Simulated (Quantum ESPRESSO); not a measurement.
# Core-hole calculation of the Cd K edge in CdO (Monteponite, Fm-3m), part 3 of 3

Aim: the near-edge shape at the Cd K edge of CdO (Monteponite, Fm-3m), and what the core hole does to it.

Quantum ESPRESSO 7.5; X-ray absorption near-edge structure, plane-wave PAW PBE, one-electron final states by a Lanczos continued fraction.

So far. Step 3 (Spectrum without a core hole, Cd atom 1): Main maxima below 30 eV (height): 12.4 eV (1.55) and 25.7 eV (1.11). A K edge sees empty p states on the absorber. Step 7 (Spectrum with XCH, Cd atom 1): Main maxima below 30 eV (height): 7.9 eV (1.39) and 22.5 eV (0.89). 

## (10) Supercell with XCH, Cd atom 1

Level of this step: plane-wave PAW DFT, PBE, scalar-relativistic, self-consistent field (Quantum ESPRESSO).

A smaller cell brings the holes closer; here they are 3.3 Å apart.

Changed against the first core-hole run: supercell atoms from 12 to 6.

scf.in reads:

```
&control
   calculation='scf', prefix='x', pseudo_dir='../pp', outdir='tmp', tprnfor=.true.
/
&system
   ibrav=0, nat=6, ntyp=3, nbnd=34
   ecutwfc=47, ecutrho=560
   occupations='smearing', smearing='mv', degauss=0.015
/
&electrons
   conv_thr=6.0e-08, electron_maxstep=120
   mixing_beta=0.5
/
ATOMIC_SPECIES
Cd0 1.0 Cd.pbe-n-kjpaw-1sch.UPF
Cd 1.0 Cd.pbe-n-kjpaw.UPF
O 1.0 O.pbe-n-kjpaw.UPF
CELL_PARAMETERS angstrom
  0.00000000 -2.34950000 -2.34950000
  0.00000000 -2.34950000 2.34950000
  -7.04850000 0.00000000 2.34950000
ATOMIC_POSITIONS crystal
Cd0  0.00000000 0.00000000 0.00000000
Cd   0.66666667 0.33333333 0.33333333
Cd   0.33333333 0.66666667 0.66666667
O    0.83333333 0.16666667 0.66666667
O    0.50000000 0.50000000 0.00000000
O    0.16666667 0.83333333 0.33333333
K_POINTS automatic
8 8 8 0 0 0
```

The run is started by

```
OMP_NUM_THREADS=1 mpirun --oversubscribe --bind-to none -np 4 pw.x -nk 4 -in scf.in > scf.out
```

The log of the run:

```text
     [... banner and references ...]
[banner, memory and clock lines left out]
using ibrav=0 with symmetry is DISCOURAGED, use correct ibrav instead

     G-vector sticks info

     bravais-lattice index     =            0
     lattice parameter (alat)  =       6.2790  a.u.
     unit-cell volume          =     525.1389 (a.u.)^3
     number of atoms/cell      =            6
     number of atomic types    =            3
[...]
atom    2 type  2   force =    -0.01749917   -0.00000000    0.00000000
     atom    3 type  2   force =     0.01749917    0.00000000    0.00000000
     atom    4 type  3   force =    -0.01322123   -0.00000000    0.00000000
     atom    5 type  3   force =     0.00000000    0.00000000    0.00000000
     atom    6 type  3   force =     0.01322123    0.00000000    0.00000000

     Total force =     0.031017     Total SCF correction =     0.000123

     XML data file, charge density, pseudopotentials, collected wavefunctions
[key lines of the parts left out:]
!    total energy              =   -1257.71169494 Ry
the Fermi energy is    13.4822 ev
convergence has been achieved in  12 iterations
```

It took 28 s on 4 MPI ranks of Intel Xeon 6975P-C (Granite Rapids), shared host; peak memory 0.24 GiB.

## (11) Spectrum with XCH, Cd atom 1

Changed against the first core-hole run: supercell atoms from 12 to 6.

xspectra.in reads:

```
&input_xspectra
   calculation='xanes_dipole', edge='K'
   prefix='x', outdir='tmp', xiabs=1, xe0=13.4822
   xonly_plot=.false., x_save_file='xanes.sav'
   xniter=3000, xcheck_conv=20, xerror=0.005
   xcoordcrys=.false., xepsilon(1)=1, xepsilon(2)=0, xepsilon(3)=0
/
&plot
   xnepoint=501, xemin=-10, xemax=70, terminator=.true., cut_occ_states=.true.
   xgamma=0.4
/
&pseudos
   filecore='../Cd.wfc'
/
&cut_occ
   cut_desmooth=0.1, cut_stepl=0.05, cut_stepu=0.05, cut_ierror=1e-5
/
7 7 7 0 0 0
```

The run is started by

```
OMP_NUM_THREADS=1 mpirun --oversubscribe --bind-to none -np 4 xspectra.x -nk 4 -in xspectra.in > xspectra.out
```

The log of the run:

```text
     [... banner and references ...]
Reading input_file

     calculation: xanes_dipole

     xepsilon  [cartesian coordinates]:   1.000000   0.000000   0.000000

     xonly_plot: FALSE
        => complete calculation: Lanczos + spectrum plot

     filecore (core-wavefunction file): ../Cd.wfc

     main plot parameters:
        cut_occ_states: TRUE
        gamma_mode:  constant
        -> using xgamma [eV]:  0.40
        xemin [eV]: -10.00
        xemax [eV]:  70.00
        xnepoint:  501
        xe0 [eV]:  13.482200 (energy zero read in input file)

[...]
x_save_file name:
     ->  xanes.sav
     x_save_file version:  2

     ... End STEP 1 ...

     ... Begin STEP 2 ...

     The spectrum is calculated using the following parameters:
        xe0 [eV]:   13.4822
        the occupied states are elimintate from the spectrum
        xemin [eV]: -10.00
        xemax [eV]:  70.00
        xnepoint:  501
        constant broadening parameter [eV]:    0.400
        Core level energy [eV]: -0.2671E+05
         (from electron binding energy of neutral atoms in X-ray data booklet)

     Cross-section successfully written in xanes.dat

     ... End STEP 2 ...

                                END JOB XSpectra
```

The job ended after 1.7 min (4 MPI ranks; peak memory 0.19 GiB; 6.8 min of CPU time).

These settings depart from the first run's and aren't meant as converged.

The scaled spectrum changes by 3 % r.m.s. The highest intensity below 24 eV goes from 7.9 eV (1.39) to 7.4 eV (1.38).

```tsv
E (eV)	first run	this run
-2.0	0.33	0.36
-0.5	0.45	0.49
1.0	0.61	0.66
2.5	0.82	0.87
4.0	1.05	1.09
5.5	1.25	1.28
7.0	1.37	1.38
8.5	1.39	1.34
10.0	1.28	1.21
11.5	1.10	1.05
13.0	0.95	0.92
14.5	0.86	0.84
16.0	0.81	0.81
17.5	0.80	0.81
19.0	0.82	0.84
20.5	0.86	0.88
22.0	0.89	0.90
23.5	0.88	0.87
25.0	0.85	0.84
26.5	0.83	0.82
28.0	0.84	0.83
29.5	0.85	0.84
31.0	0.86	0.86
```

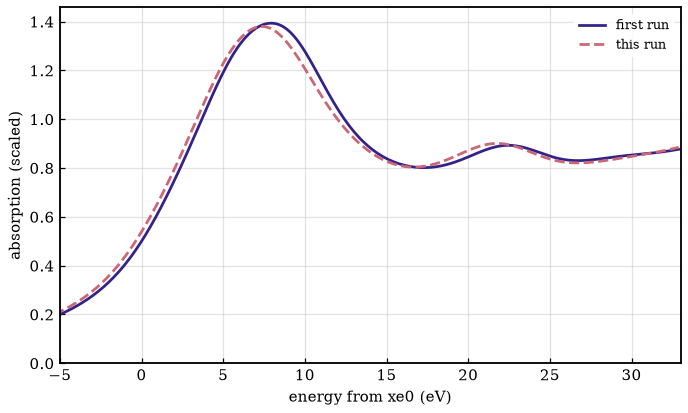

This run beside the first core-hole run.

## (12) Reference energy of the supercell

The cell and mesh change for the next run, so it gets a reference energy of its own.

scf.in reads:

```
&control
   calculation='scf', prefix='x', pseudo_dir='../pp', outdir='tmp', tprnfor=.true.
/
&system
   ibrav=0, nat=12, ntyp=2, nbnd=66
   ecutwfc=47, ecutrho=560
   occupations='smearing', smearing='mv', degauss=0.015
/
&electrons
   conv_thr=1.2e-07, electron_maxstep=120
   mixing_beta=0.5
/
ATOMIC_SPECIES
Cd 1.0 Cd.pbe-n-kjpaw.UPF
O 1.0 O.pbe-n-kjpaw.UPF
CELL_PARAMETERS angstrom
  2.34950000 4.69900000 2.34950000
  4.69900000 -2.34950000 -2.34950000
  -2.34950000 4.69900000 -2.34950000
ATOMIC_POSITIONS crystal
Cd   0.00000000 0.00000000 0.00000000
Cd   0.50000000 0.33333333 0.16666667
Cd   0.00000000 0.66666667 0.33333333
Cd   0.00000000 0.33333333 0.66666667
Cd   0.50000000 0.66666667 0.83333333
Cd   0.50000000 0.00000000 0.50000000
O    0.75000000 0.00000000 0.75000000
O    0.25000000 0.33333333 0.91666667
O    0.75000000 0.66666667 0.08333333
O    0.75000000 0.33333333 0.41666667
O    0.25000000 0.66666667 0.58333333
O    0.25000000 0.00000000 0.25000000
K_POINTS automatic
3 4 4 0 0 0
```

The run is started by

```
OMP_NUM_THREADS=1 mpirun --oversubscribe --bind-to none -np 4 pw.x -nk 4 -in scf.in > scf.out
```

The log of the run:

```text
     [... banner and references ...]
[banner, memory and clock lines left out]
Found identity + (  0.5000  0.3333  0.1667) symmetry
     This is a supercell, fractional translations are disabled
     using ibrav=0 with symmetry is DISCOURAGED, use correct ibrav instead

     G-vector sticks info

     bravais-lattice index     =            0
     lattice parameter (alat)  =      10.8755  a.u.
     unit-cell volume          =    1050.2778 (a.u.)^3
[...]
atom    3 type  1   force =    -0.00000797    0.00000000    0.00000797
[...]
atom   11 type  2   force =    -0.00000235    0.00000428    0.00000392
     atom   12 type  2   force =     0.00000168   -0.00000111    0.00000168

     Total force =     0.000032     Total SCF correction =     0.000031
     SCF correction compared to forces is large: reduce conv_thr to get better values

     XML data file, charge density, pseudopotentials, collected wavefunctions
[key lines of the parts left out:]
!    total energy              =   -2540.87542015 Ry
the Fermi energy is    10.2090 ev
convergence has been achieved in  12 iterations
```

Run time: 42 s. Hardware: 4 MPI ranks; peak memory 0.36 GiB.

Reference energy: -925721.202 eV with the cores included.

## (13) Supercell with XCH, Cd atom 1

A test of how far the result depends on this setting.

Changed against the first core-hole run: k-point spacing of the field to 0.6.

Changes to scf.in since step 12:

```diff
@@ -4,3 +4,3 @@
 &system
-   ibrav=0, nat=12, ntyp=2, nbnd=66
+   ibrav=0, nat=12, ntyp=3, nbnd=68
    ecutwfc=47, ecutrho=560
@@ -13,2 +13,3 @@
 ATOMIC_SPECIES
+Cd0 1.0 Cd.pbe-n-kjpaw-1sch.UPF
 Cd 1.0 Cd.pbe-n-kjpaw.UPF
@@ -20,3 +21,3 @@
 ATOMIC_POSITIONS crystal
-Cd   0.00000000 0.00000000 0.00000000
+Cd0  0.00000000 0.00000000 0.00000000
 Cd   0.50000000 0.33333333 0.16666667
```

The log of the run:

```text
     [... banner and references ...]
[banner, memory and clock lines left out]
using ibrav=0 with symmetry is DISCOURAGED, use correct ibrav instead

     G-vector sticks info

     bravais-lattice index     =            0
     lattice parameter (alat)  =      10.8755  a.u.
     unit-cell volume          =    1050.2778 (a.u.)^3
     number of atoms/cell      =           12
     number of atomic types    =            3
[...]
atom    1 type  1   force =     0.00000000    0.00000000    0.00000000
     atom    2 type  2   force =     0.00129797   -0.00000000   -0.00129797
     atom    3 type  2   force =     0.00016735   -0.00000000   -0.00016735
[...]
atom   11 type  3   force =     0.00075172    0.00074963   -0.02696231
     atom   12 type  3   force =     0.00008204   -0.02757066    0.00008204

     Total force =     0.066630     Total SCF correction =     0.000061

     XML data file, charge density, pseudopotentials, collected wavefunctions
[key lines of the parts left out:]
!    total energy              =   -2528.18385915 Ry
the Fermi energy is    12.8899 ev
convergence has been achieved in  13 iterations
```

It took 53 s on 4 MPI ranks; peak memory 0.37 GiB; 3.5 min of CPU time.

Energy with the hole: -898897.362 eV, cores included.

## (14) Spectrum with XCH, Cd atom 1

Changed against the first core-hole run: k-point spacing of the field to 0.6.

Changes to xspectra.in since step 11:

```diff
@@ -2,3 +2,3 @@
    calculation='xanes_dipole', edge='K'
-   prefix='x', outdir='tmp', xiabs=1, xe0=13.4822
+   prefix='x', outdir='tmp', xiabs=1, xe0=12.8899
    xonly_plot=.false., x_save_file='xanes.sav'
@@ -17,2 +17,2 @@
 /
-7 7 7 0 0 0
+5 5 5 0 0 0
```

The run is started by

```
OMP_NUM_THREADS=1 mpirun --oversubscribe --bind-to none -np 4 xspectra.x -nk 4 -in xspectra.in > xspectra.out
```

The log of the run:

```text
     [... banner and references ...]
Reading input_file

     calculation: xanes_dipole

     xepsilon  [cartesian coordinates]:   1.000000   0.000000   0.000000

     xonly_plot: FALSE
        => complete calculation: Lanczos + spectrum plot

     filecore (core-wavefunction file): ../Cd.wfc

     main plot parameters:
        cut_occ_states: TRUE
        gamma_mode:  constant
        -> using xgamma [eV]:  0.40
        xemin [eV]: -10.00
        xemax [eV]:  70.00
        xnepoint:  501
        xe0 [eV]:  12.889900 (energy zero read in input file)

[...]
x_save_file name:
     ->  xanes.sav
     x_save_file version:  2

     ... End STEP 1 ...

     ... Begin STEP 2 ...

     The spectrum is calculated using the following parameters:
        xe0 [eV]:   12.8899
        the occupied states are elimintate from the spectrum
        xemin [eV]: -10.00
        xemax [eV]:  70.00
        xnepoint:  501
        constant broadening parameter [eV]:    0.400
        Core level energy [eV]: -0.2671E+05
         (from electron binding energy of neutral atoms in X-ray data booklet)

     Cross-section successfully written in xanes.dat

     ... End STEP 2 ...

                                END JOB XSpectra
```

Elapsed: 2.4 min, on 4 MPI ranks; peak memory 0.3 GiB; 9.4 min of CPU time.

```tsv
E (eV)	first run	this run
-2.0	0.33	0.33
-1.0	0.41	0.41
0.0	0.50	0.50
1.0	0.61	0.61
2.0	0.75	0.75
3.0	0.89	0.89
4.0	1.05	1.05
5.0	1.19	1.19
6.0	1.30	1.30
7.0	1.37	1.37
8.0	1.39	1.39
9.0	1.36	1.36
10.0	1.28	1.28
11.0	1.16	1.16
12.0	1.04	1.04
13.0	0.95	0.95
14.0	0.88	0.88
15.0	0.84	0.84
16.0	0.81	0.81
17.0	0.80	0.80
18.0	0.80	0.81
19.0	0.82	0.82
20.0	0.85	0.85
21.0	0.87	0.87
22.0	0.89	0.89
23.0	0.89	0.89
24.0	0.87	0.87
25.0	0.85	0.85
26.0	0.83	0.83
27.0	0.83	0.83
28.0	0.84	0.84
29.0	0.85	0.85
30.0	0.85	0.85
31.0	0.86	0.86
32.0	0.87	0.87
```

Against the first run the r.m.s. difference is 0 %. The highest intensity below 24 eV stays at 7.9 eV.

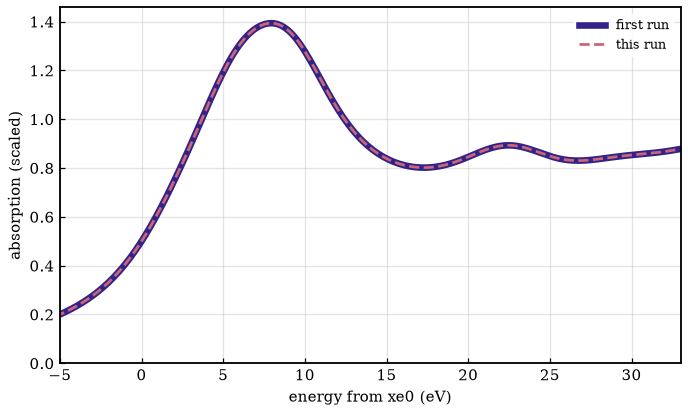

The effect of the change (k-point spacing of the field to 0.6).

The photon energy of the zero moves by +0.03 eV.

## (15) With and without the hole

Both curves are counted from their own zero, so only the shift of weight within the empty states shows.

```tsv
E (eV)	no hole	XCH
-2.0	0.19	0.33
-1.0	0.22	0.41
0.0	0.26	0.50
1.0	0.31	0.61
2.0	0.37	0.75
3.0	0.44	0.89
4.0	0.53	1.05
5.0	0.64	1.19
6.0	0.76	1.30
7.0	0.90	1.37
8.0	1.05	1.39
9.0	1.21	1.36
10.0	1.35	1.28
11.0	1.47	1.16
12.0	1.54	1.04
13.0	1.54	0.95
14.0	1.46	0.88
15.0	1.34	0.84
16.0	1.23	0.81
17.0	1.14	0.80
18.0	1.07	0.80
19.0	1.03	0.82
20.0	1.00	0.85
21.0	1.00	0.87
22.0	1.01	0.89
23.0	1.04	0.89
24.0	1.07	0.87
25.0	1.10	0.85
26.0	1.11	0.83
27.0	1.09	0.83
28.0	1.06	0.84
29.0	1.03	0.85
30.0	1.02	0.85
31.0	1.01	0.86
32.0	1.01	0.87
```

With each curve scaled to its own mean, the area from −2 to 6 eV with the hole is 6.2 against 3.2, and the centre of weight from −1 to 20 eV moves by -2.0 eV: the hole pulls the absorber's empty states down.

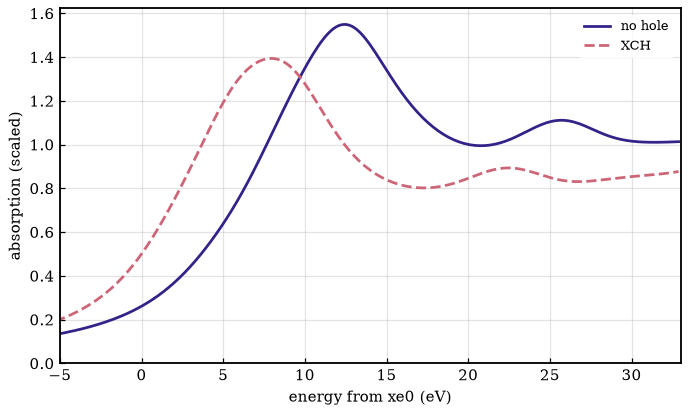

The Cd K edge with and without the core hole, each from its own zero; the highest intensity below 24 eV lies at 7.9 eV with the hole.

## (16) Runs not followed above

These runs aren't followed: redraws of a spectrum that repeat one shown, runs with a planted fault or a state judged unsound, or a program's part that gave no sound spectrum.

| program | step | status | elapsed |
| --- | --- | --- | --- |
| Quantum ESPRESSO | no core hole, redrawn | converged | 6.1 s |
| Quantum ESPRESSO | spectrum with XCH, redrawn | converged | 4.3 s |

## (17) Outcome

| Item | Value |
| --- | --- |
| absorber and edge | Cd K, atom 1 of the ground-state input (counted from 1) |
| surroundings | 6 O at 2.35 Å (octahedral, site symmetry m-3m) |
| highest intensity below 24 eV | 7.9 eV above the zero, height 1.39 |

**Reading.** The Cd K edge of atom 1, with 6 O at 2.35 Å (octahedral, site symmetry m-3m), has its highest intensity of the first 24 eV at 7.9 eV above the zero, 1.4 times the mean level of the first 20 eV (Lorentzian half width 3.64 eV (not a setting of the program: the run's 0.4 eV curve was folded afterwards with a further Lorentzian)). With each curve scaled to its own mean, the area from −2 to 6 eV with the hole is 6.2 against 3.2, and the centre of weight from −1 to 20 eV moves by -2.0 eV: the hole pulls the absorber's empty states down. A cell with holes 3.3 Å apart changes the curve by 3 % r.m.s. (1 % after the best shift). Changing the k-point spacing of the field to 0.6 alters the shape by 0 % r.m.s., so this setting is converged. 2 further runs of this session are left out of this account as redundant. The holes are only 5.8 Å apart, so the shape is probably not converged with cell size; no larger cell was run here. The structure is a published determination, not relaxed.

[Banner, clock and machine lines of the logs are left out without a mark of their own.]

[Logs are printed without paths, hosts, clocks, repeated set-up lines and the standing remarks that a program may print on its own settings, such as how far it seeks lower states.]

[Hosts, paths, dates, database ids (printed as entryN), source tags and the programs' standing remarks are cut or masked in the printed files.]

[Lists of maxima count a maximum above −3 eV only where it reaches 4 % of the highest in the window and stands out from its surroundings by 2 % of it (1.5 % where it reaches 55 %); shoulders and weaker maxima are passed over, and of the rest the first, up to two pre-edge ones and the few strongest are named.]
